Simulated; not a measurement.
# O vacancy in LiLaO₂: how the atoms around it move

An O vacancy in LiLaO₂, a crystal with space group P2₁/c: neutral, in a supercell of 63 atoms whose total spin moment was set to 2 μB. The atoms were relaxed with PBEsol.

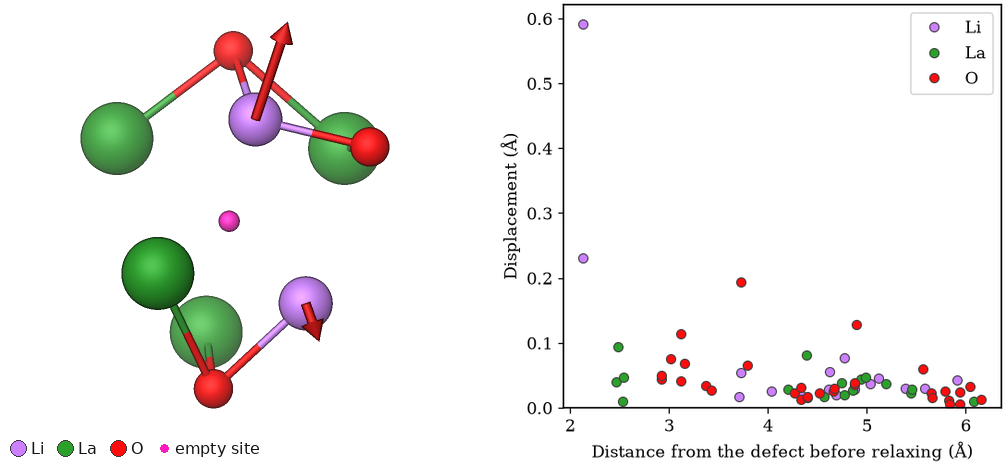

Left: the surroundings of the defect before relaxing, with arrows 3 times as long as the displacements. Right: how far each atom moves.

The nearest neighbours of the empty site are two Li. Their distance from it grows from 2.13 to 2.51 Å on average. They don't all do so alike: afterwards they lie between 2.33 and 2.69 Å away. Four La from farther out come as near as that, 2.49–2.57 Å away. The largest displacement is 0.59 Å; beyond 4.8 Å, half the shortest distance between a defect and its periodic image, no atom moves by more than 0.13 Å.

Cost of the run (relaxation of atoms, PBEsol, spin-polarised, Li16La16O31, 63 atoms, k-mesh 1×1×1, cutoff 420 eV): 4 min of wall time on 4 threads of Intel Xeon Platinum 8259CL at 2.50GHz (Skylake/Cascade Lake), shared host.
